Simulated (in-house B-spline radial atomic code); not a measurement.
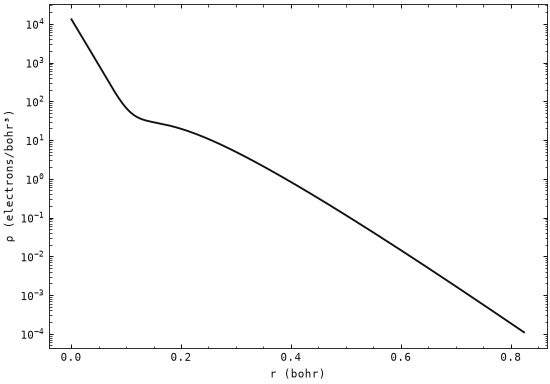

Co²³⁺ (Z = 27, 4 electrons) in the configuration [He] 2s2. The calculation used an in-house B-spline radial code at this level: non-relativistic TPSSh, spin-polarised, spherical fractional occupations, point nucleus, basis-set limit.

The plot shows the electron density ρ(r) on a logarithmic scale.

**Read the plot.**

The density falls from 13000 electrons/bohr³ at the inner end (r = 0.00074 bohr) to 0.001 at r = 0.724 bohr, a common measure of the size of an atom or ion. The highest occupied orbital, 2s (⟨r⟩ = 0.235 bohr, −2058 eV), is also the most diffuse and sets the fall-off far out: over the last part drawn ln ρ falls by 22 per bohr, against 2√(−2ε) = 25 for the pure exponential. At the nucleus d ln ρ/dr is −54 per bohr, near the cusp value −2Z = −54. The steps in the slope mark the shells; the radial density has its minima at 0.12 bohr.

Cost: the run behind this took 0.09 s of wall time on one thread (processor not recorded).
